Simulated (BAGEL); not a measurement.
**HF/jul-cc-pV(D+d)Z (density fitting with cc-pvtz-jkfit) run of C2H7N (SMILES CNC)**

What is the vertical electron affinity of C2H7N at HF/jul-cc-pV(D+d)Z (density fitting with cc-pvtz-jkfit)? 

The calculation is run with BAGEL 1.2.2.

6 further runs of the same task are left out: 2 that didn't finish, 4 set aside as unsound or not needed.

**Measured values to compare with.**

From NIST CCCBDB, for the gas: dipole moment 1.03 D.

The runs below are set against these values where they give the same quantity.

### Step 1. Starting point

The species is C2H7N (10 atoms), meant as a singlet with charge 0. SMILES: `CNC`. Geometry: relaxed at PBE0-D4/def2-TZVP.

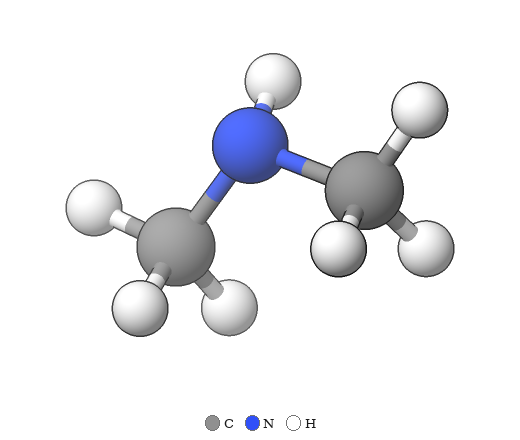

Viewed from a chosen angle; carbon grey, nitrogen blue, hydrogen white.

### Step 2. A single-point energy at HF/jul-cc-pV(D+d)Z (density fitting with cc-pvtz-jkfit)

File input.json:

```json
{ "bagel": [

{
  "title": "molecule",
  "basis": "jul-cc-pv_d+d_z.json",
  "df_basis": "cc-pvtz-jkfit",
  "geometry": [
    { "atom": "C", "xyz": [ -1.61892837,  0.76968545, -1.41502692 ] },
    { "atom": "N", "xyz": [ -0.86908504, -0.32956824,  0.96848464 ] },
    { "atom": "C", "xyz": [  1.78730297, -0.95223299,  1.05541204 ] },
    { "atom": "H", "xyz": [ -3.61051073,  1.30485589, -1.34926445 ] },
    { "atom": "H", "xyz": [ -1.39972014, -0.63268031, -2.91868200 ] },
    { "atom": "H", "xyz": [ -0.50720249,  2.44738430, -1.96323647 ] },
    { "atom": "H", "xyz": [ -1.30221027,  0.86341587,  2.39730656 ] },
    { "atom": "H", "xyz": [  2.18886977, -2.44681739, -0.31577324 ] },
    { "atom": "H", "xyz": [  2.28165532, -1.67373043,  2.92435118 ] },
    { "atom": "H", "xyz": [  3.04945105,  0.64949887,  0.61642866 ] }
  ]
},
{ "title": "hf" },
{ "title": "print", "file": "orbitals.molden", "orbitals": true }

]}
```

The basis set jul-cc-pV(D+d)Z is read from a file made from the Basis Set Exchange's data (not shown).

Run with:

```console
BAGEL_NUM_THREADS=1 BAGEL input.json > input.out
```

What it wrote:

```text
* using 1 threads per process

  ===============================================================
  ===============================================================

  *** Geometry ***

  { "atom" : "C", "xyz" : [     -1.618928,      0.769685,     -1.415027 ] },
  { "atom" : "N", "xyz" : [     -0.869085,     -0.329568,      0.968485 ] },
  { "atom" : "C", "xyz" : [      1.787303,     -0.952233,      1.055412 ] },
  { "atom" : "H", "xyz" : [     -3.610511,      1.304856,     -1.349264 ] },
  { "atom" : "H", "xyz" : [     -1.399720,     -0.632680,     -2.918682 ] },
  { "atom" : "H", "xyz" : [     -0.507202,      2.447384,     -1.963236 ] },
  { "atom" : "H", "xyz" : [     -1.302210,      0.863416,      2.397307 ] },
  { "atom" : "H", "xyz" : [      2.188870,     -2.446817,     -0.315773 ] },
  { "atom" : "H", "xyz" : [      2.281655,     -1.673730,      2.924351 ] },
  { "atom" : "H", "xyz" : [      3.049451,      0.649499,      0.616429 ] },

  Number of auxiliary basis functions:      447

  Since a DF basis is specified, we compute 2- and 3-index integrals:
    o Being stored without compression. Storage requirement is 0.039 GB

  Number of basis functions:      104
  Number of electrons      :       26

    * METHOD: MOLECULE                             0.15

  *** RHF ***

  === Nuclear Repulsion ===
    84.5200592266

      * DIIS with orbital gradients will be used.

  === RHF iteration (jul-cc-pv_d+d_z.json) ===
      0       -134.11381352          0.01756422           0.03
      1       -134.22294298          0.00984803           0.03
      2       -134.25688619          0.00177479           0.04
      3       -134.25862936          0.00036062           0.03
      4       -134.25869176          0.00009999           0.03
      5       -134.25869840          0.00002185           0.03
      6       -134.25869888          0.00000639           0.03
      7       -134.25869893          0.00000187           0.04
      8       -134.25869893          0.00000047           0.04
      9       -134.25869893          0.00000015           0.03
     10       -134.25869893          0.00000006           0.04
     11       -134.25869893          0.00000002           0.03
     12       -134.25869893          0.00000000           0.03
    * SCF iteration converged.

    * Permanent dipole moment:
           (   -0.182651,    -0.382063,    -0.014422) a.u.

    * METHOD: HF                                   0.54

    * METHOD: PRINT                                0.01

  ===============================================================
```

Run time: 0.99 s. Hardware: 1 thread of Intel Xeon 6975P-C (Granite Rapids), shared host; peak memory 0.24 GiB.

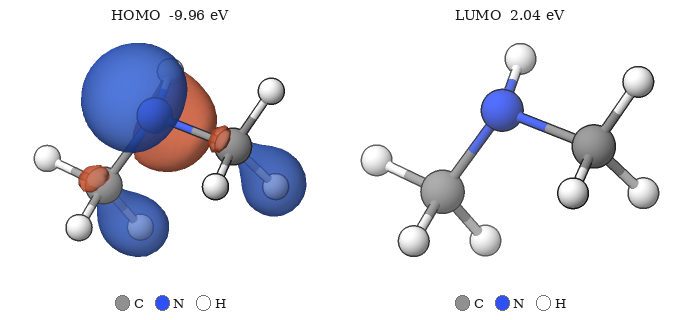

Frontier orbitals of this run, surfaces at ±0.2 Å^-3/2.

### Step 3. The doublet anion

File input.json:

```json
{ "bagel" : [

{
  "title" : "molecule",
  "basis" : "jul-cc-pv_d+d_z.json",
  "df_basis" : "cc-pvtz-jkfit",
  "angstrom" : false,
  "geometry" : [
    { "atom" : "C", "xyz" : [    -1.61892837,     0.76968545,    -1.41502692 ] },
    { "atom" : "N", "xyz" : [    -0.86908504,    -0.32956824,     0.96848464 ] },
    { "atom" : "C", "xyz" : [     1.78730297,    -0.95223299,     1.05541204 ] },
    { "atom" : "H", "xyz" : [    -3.61051073,     1.30485589,    -1.34926445 ] },
    { "atom" : "H", "xyz" : [    -1.39972014,    -0.63268031,    -2.91868200 ] },
    { "atom" : "H", "xyz" : [    -0.50720249,     2.44738430,    -1.96323647 ] },
    { "atom" : "H", "xyz" : [    -1.30221027,     0.86341587,     2.39730656 ] },
    { "atom" : "H", "xyz" : [     2.18886977,    -2.44681739,    -0.31577324 ] },
    { "atom" : "H", "xyz" : [     2.28165532,    -1.67373043,     2.92435118 ] },
    { "atom" : "H", "xyz" : [     3.04945105,     0.64949887,     0.61642866 ] }
  ]
},

{ "title" : "rohf", "charge" : -1, "nopen" : 1 },

{ "title" : "print", "file" : "orbitals.molden", "orbitals" : true }

]}
```

The basis set jul-cc-pV(D+d)Z is read from a file made from the Basis Set Exchange's data (not shown).

Run with:

```console
BAGEL_NUM_THREADS=1 BAGEL input.json > input.out
```

What it wrote:

```text
* using 1 threads per process

  ===============================================================
  ===============================================================

  *** Geometry ***

  { "atom" : "C", "xyz" : [     -1.618928,      0.769685,     -1.415027 ] },
  { "atom" : "N", "xyz" : [     -0.869085,     -0.329568,      0.968485 ] },
  { "atom" : "C", "xyz" : [      1.787303,     -0.952233,      1.055412 ] },
  { "atom" : "H", "xyz" : [     -3.610511,      1.304856,     -1.349264 ] },
  { "atom" : "H", "xyz" : [     -1.399720,     -0.632680,     -2.918682 ] },
  { "atom" : "H", "xyz" : [     -0.507202,      2.447384,     -1.963236 ] },
  { "atom" : "H", "xyz" : [     -1.302210,      0.863416,      2.397307 ] },
  { "atom" : "H", "xyz" : [      2.188870,     -2.446817,     -0.315773 ] },
  { "atom" : "H", "xyz" : [      2.281655,     -1.673730,      2.924351 ] },
  { "atom" : "H", "xyz" : [      3.049451,      0.649499,      0.616429 ] },

  Number of auxiliary basis functions:      447

  Since a DF basis is specified, we compute 2- and 3-index integrals:
    o Being stored without compression. Storage requirement is 0.039 GB

  Number of basis functions:      104
  Number of electrons      :       26

    * METHOD: MOLECULE                             0.16

  *** Open-shell HF ***

  === Nuclear Repulsion ===
    84.5200592266

      * DIIS with orbital gradients will be used.

  === ROHF iteration (jul-cc-pv_d+d_z.json) ===
      0       -133.90986222          0.04093960           0.09
      1       -134.08423470          0.03055695           0.09
      2       -134.14607892          0.01765251           0.08
      3       -134.18017644          0.00194127           0.08
      4       -134.18262831          0.00074488           0.08
      5       -134.18327238          0.00031071           0.08
      6       -134.18374386          0.00017918           0.08
      7       -134.18398404          0.00012456           0.08
      8       -134.18404614          0.00009834           0.11
      9       -134.18411164          0.00006022           0.08
     10       -134.18413243          0.00003865           0.08
     11       -134.18414165          0.00002259           0.08
     12       -134.18414399          0.00001016           0.08
     13       -134.18414480          0.00000740           0.08
     14       -134.18414532          0.00000579           0.08
     15       -134.18414576          0.00000464           0.08
     16       -134.18414622          0.00000290           0.08
     17       -134.18414630          0.00000160           0.09
     18       -134.18414630          0.00000059           0.09
     19       -134.18414629          0.00000029           0.08
     20       -134.18414629          0.00000018           0.09
     21       -134.18414629          0.00000010           0.08
     22       -134.18414629          0.00000007           0.08
     23       -134.18414629          0.00000006           0.08
     24       -134.18414629          0.00000005           0.08
     25       -134.18414629          0.00000004           0.08
     26       -134.18414629          0.00000004           0.08
     27       -134.18414629          0.00000003           0.09
     28       -134.18414629          0.00000003           0.08
     29       -134.18414629          0.00000003           0.08
     30       -134.18414629          0.00000003           0.08
     31       -134.18414629          0.00000003           0.08
     32       -134.18414629          0.00000003           0.08
     33       -134.18414629          0.00000003           0.08
     34       -134.18414629          0.00000003           0.08
     35       -134.18414629          0.00000003           0.08
     36       -134.18414629          0.00000002           0.08
     37       -134.18414629          0.00000002           0.09
     38       -134.18414629          0.00000001           0.08
     39       -134.18414629          0.00000001           0.08
     40       -134.18414629          0.00000001           0.08
    * SCF iteration converged.

    * S^2 (ROHF) is 0.7500

    * Permanent dipole moment:
           (   -0.626457,     1.746159,     2.072216) a.u.

    * METHOD: ROHF                                 3.44

    * METHOD: PRINT                                0.01

  ===============================================================
```

Run time: 3.9 s. Hardware: 1 thread of Intel Xeon 6975P-C (Granite Rapids), shared host; peak memory 0.3 GiB.

### Step 4. Results

At HF/jul-cc-pV(D+d)Z (density fitting with cc-pvtz-jkfit):

```
                                         quantity          value
                      singlet C2H7N: total energy  -134.25870 Eh
                     singlet C2H7N: dipole moment         1.08 D
                       singlet C2H7N: HOMO energy       -9.96 eV
                       singlet C2H7N: LUMO energy        2.04 eV
                     singlet C2H7N: HOMO–LUMO gap       12.00 eV
                      doublet anion: total energy  -134.18415 Eh
                              doublet anion: ⟨S²⟩          0.750
vertical electron affinity (to the doublet anion)      -2.029 eV
```

In words: The anion lies 2.03 eV (196 kJ/mol) above the neutral: the electron isn't bound at this level, and such a value depends on the basis. Hartree–Fock misses the correlation that binds many anions. At HF/jul-cc-pV(D+d)Z: The measured dipole moment is 1.03 D (NIST CCCBDB); the computed value is 0.05 D (5 %) too high.
